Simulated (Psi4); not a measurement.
# HBS (hydrogen boron sulfide) at HF/def2-TZVPPD

What is the energy change on altering one bond length of HBS (hydrogen boron sulfide) at HF/def2-TZVPPD? 

The calculation is run with Psi4 1.11.

**Experimental background.**

NIST CCCBDB quotes, for the gas: dipole moment 1.3 D.

The results are compared with them further down.

**1. The molecule**

HBS has 3 atoms, charge 0, and is taken as a singlet. As SMILES, `B=S`. The shape is that of a PBE0-D4/def2-TZVP optimisation.

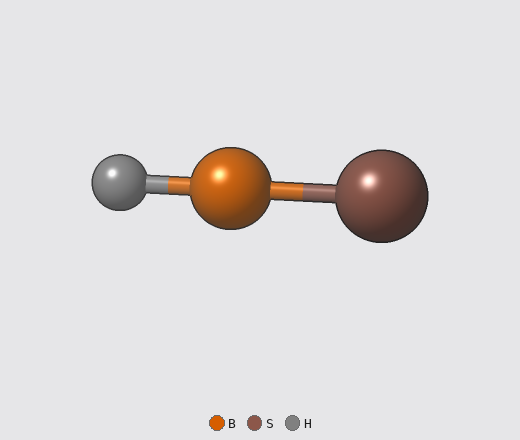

The structure, seen from a chosen angle (boron orange, sulfur brown, hydrogen grey).

**2. The energy at HF/def2-TZVPPD**

The input, job.py:

```python
import psi4

psi4.set_memory('2200 MB')
psi4.set_num_threads(1)
psi4.set_output_file('run.log', False)

geom = psi4.geometry("""
0 1
B     -0.038660    -0.014560     0.134750
S      0.399170     0.147640    -1.393290
H     -0.360510    -0.133080     1.258530
units angstrom
symmetry c1
""")

psi4.set_options({
    'basis': 'def2-TZVPPD',
    'puream': True,
    'e_convergence': 1e-09,
    'd_convergence': 1e-08,
    'scf_type': 'pk',
})

E, wfn = psi4.energy("scf", return_wfn=True)
psi4.oeprop(wfn, "LOWDIN_CHARGES", "MAYER_INDICES", "WIBERG_LOWDIN_INDICES")
print('E =', round(E, 9))
```

Started as:

```
$ python job.py
```

run.log, shortened:

```text
[...]
  Running in c1 symmetry.
[...]
  Nuclear repulsion =   31.801084826958359
[...]
  Multiplicity = 1
[...]
  Nalpha       = 11
  Nbeta        = 11
[...]
    Number of basis functions: 105
[...]
   @RHF iter   1:  -422.80977031702741   -6.66007e-01   2.38588e-03 DIIS/ADIIS
[...]
   @RHF iter  10:  -422.83044700492133   -2.55795e-12   2.58568e-09 DIIS
[...]
    Orbital Energies [Eh]
    ---------------------
    Doubly Occupied:
       1A    -91.941627     2A     -8.949581     3A     -7.675552
       4A     -6.630641     5A     -6.629416     6A     -6.629416
       7A     -0.969058     8A     -0.659068     9A     -0.520505
      10A     -0.402779    11A     -0.402779
[...]
  @RHF Final Energy:  -422.83044700492133
   => Energetics <=
    Nuclear Repulsion Energy =             31.8010848269583590
    One-Electron Energy =                -646.4422165240645199
    Two-Electron Energy =                 191.8106846921848501
    Total Energy =                       -422.8304470049213251
[...]
 Multipole Moments:
 ------------------------------------------------------------------------------------
     Multipole            Electronic (a.u.)      Nuclear  (a.u.)        Total (a.u.)
 ------------------------------------------------------------------------------------
 L = 1.  Multiply by 2.5417464519 to convert [e a0] to [Debye]
 Dipole X            :          0.2819278           -1.0652455           -0.7833177
 Dipole Y            :          0.0285411           -0.1098397           -0.0812986
 Dipole Z            :         -0.0000000            0.0000000           -0.0000000
 Magnitude           :                                                    0.7875253
[...]
```

On the terminal:

```text
E = -422.830447005
```

Run time: 11 s. Hardware: 1 thread of Intel Xeon at 2.50GHz (Skylake/Cascade Lake), shared host; peak memory 0.43 GiB.

**3. The distorted shape: energy and gradient at HF/def2-TZVPPD**

The input, input.json:

```json
{
 "schema_name": "qcschema_input",
 "schema_version": 1,
 "molecule": {
  "schema_name": "qcschema_molecule",
  "schema_version": 2,
  "symbols": ["B", "S", "H"],
  "geometry": [0.01817539, 0.00608114, -0.06391054, 0.84555418, 0.31259472, -2.95148765, -0.68126517, -0.25148475, 2.37827702],
  "molecular_charge": 0,
  "molecular_multiplicity": 1,
  "fix_symmetry": "c1"
 },
 "driver": "gradient",
 "model": {
  "method": "hf",
  "basis": "def2-TZVPPD"
 },
 "keywords": {
  "puream": true,
  "e_convergence": 1e-09,
  "d_convergence": 1e-08,
  "scf_type": "pk",
  "scf_properties": ["MAYER_INDICES", "LOWDIN_CHARGES", "WIBERG_LOWDIN_INDICES"]
 }
}
```

Started as:

```
$ psi4 --qcschema input.json -n 1 --memory 2200MB
```

stdout, shortened:

```text
[...]
  Running in c1 symmetry.
[...]
  Nuclear repulsion =   31.324854790395658
[...]
  Multiplicity = 1
[...]
  Nalpha       = 11
  Nbeta        = 11
[...]
    Number of basis functions: 105
[...]
   @RHF iter   1:  -422.79407309261649   -6.83976e-01   2.46389e-03 DIIS/ADIIS
[...]
   @RHF iter  10:  -422.81679542181143   -2.72848e-12   2.58472e-09 DIIS
[...]
    Orbital Energies [Eh]
    ---------------------
    Doubly Occupied:
       1A    -91.944116     2A     -8.952021     3A     -7.692272
       4A     -6.633077     5A     -6.631815     6A     -6.631815
       7A     -0.971693     8A     -0.619208     9A     -0.514929
      10A     -0.404900    11A     -0.404900
[...]
  @RHF Final Energy:  -422.81679542181143
   => Energetics <=
    Nuclear Repulsion Energy =             31.3248547903956585
    One-Electron Energy =                -645.4818102091829815
    Two-Electron Energy =                 191.3401599969758422
    Total Energy =                       -422.8167954218114915
[...]
 Multipole Moments:
 ------------------------------------------------------------------------------------
     Multipole            Electronic (a.u.)      Nuclear  (a.u.)        Total (a.u.)
 ------------------------------------------------------------------------------------
 L = 1.  Multiply by 2.5417464519 to convert [e a0] to [Debye]
 Dipole X            :          0.4820601           -1.2295574           -0.7474972
 Dipole Y            :          0.0492197           -0.1267925           -0.0775727
 Dipole Z            :         -0.0000000            0.0000000           -0.0000000
 Magnitude           :                                                    0.7515116
[...]
  -Total Gradient:
     Atom            X                  Y                   Z
    ------   -----------------  -----------------  -----------------
       1        0.061833746432     0.006331503053     0.000000000001
       2        0.005730207304     0.000614059078    -0.000000000019
       3       -0.067563953736    -0.006945562131     0.000000000018
[...]
```

The result, in JSON:

```text
{
 "driver": "gradient",
 "model": {
  "method": "hf",
  "basis": "def2-TZVPPD"
 },
 "success": true,
 "return_result": [0.06183374643170325, 0.00633150305281123, 6.970931662518683e-13, 0.005730207304252999, 0.00061405907813393, -1.8901288552019836e-11, -0.06756395373618951, -0.006945562130749892, 1.820419538576972e-11],
 "properties": {
  "calcinfo_nbasis": 105,
  "calcinfo_nmo": 105,
  "calcinfo_nalpha": 11,
  "calcinfo_nbeta": 11,
  "calcinfo_natom": 3,
  "nuclear_repulsion_energy": 31.32485479039566,
  "return_energy": -422.81679542181143,
  "return_gradient": [0.06183374643170325, 0.00633150305281123, 6.970931662518683e-13, 0.005730207304252999, 0.00061405907813393, -1.8901288552019836e-11, -0.06756395373618951, -0.006945562130749892, 1.820419538576972e-11],
  "scf_one_electron_energy": -645.481810209183,
  "scf_two_electron_energy": 191.34015999697584,
  "scf_dipole_moment": [-0.7474972249034266, -0.07757273456087607, -1.070344023965394e-11],
  "scf_total_energy": -422.81679542181143,
  "scf_total_gradient": [0.06183374643170325, 0.00633150305281123, 6.970931662518683e-13, 0.005730207304252999, 0.00061405907813393, -1.8901288552019836e-11, -0.06756395373618951, -0.006945562130749892, 1.820419538576972e-11],
  "scf_iterations": 10
 }
}
```

Wall time 25 s (1 thread of Intel Xeon at 2.50GHz (Skylake/Cascade Lake), shared host); peak memory 0.43 GiB.

**4. Summary of results**

At HF/def2-TZVPPD:

| quantity | value |
| --- | --- |
| first shape: total energy | -422.83045 Eh |
| first shape: dipole moment | 2.00 D |
| first shape: HOMO energy | -10.96 eV |
| first shape: LUMO energy | 1.11 eV |
| first shape: HOMO–LUMO gap | 12.07 eV |
| distorted shape: total energy | -422.81680 Eh |
| distorted shape: dipole moment | 1.91 D |
| distorted shape: HOMO energy | -11.02 eV |
| distorted shape: LUMO energy | 1.17 eV |
| distorted shape: HOMO–LUMO gap | 12.19 eV |
| distorted shape: largest force on an atom | 3.493 eV/Å |
| energy change with the B1–H3 bond stretched from 1.175 to 1.351 Å | 0.371 eV |

With the B1–H3 bond stretched from 1.175 to 1.351 Å the energy rises by 0.37 eV (35.8 kJ/mol). The first shape isn't relaxed at this level, so the change isn't measured from a minimum. The measured dipole moment is 1.30 D (NIST CCCBDB); the computed value is 0.70 D (54 %) too high.
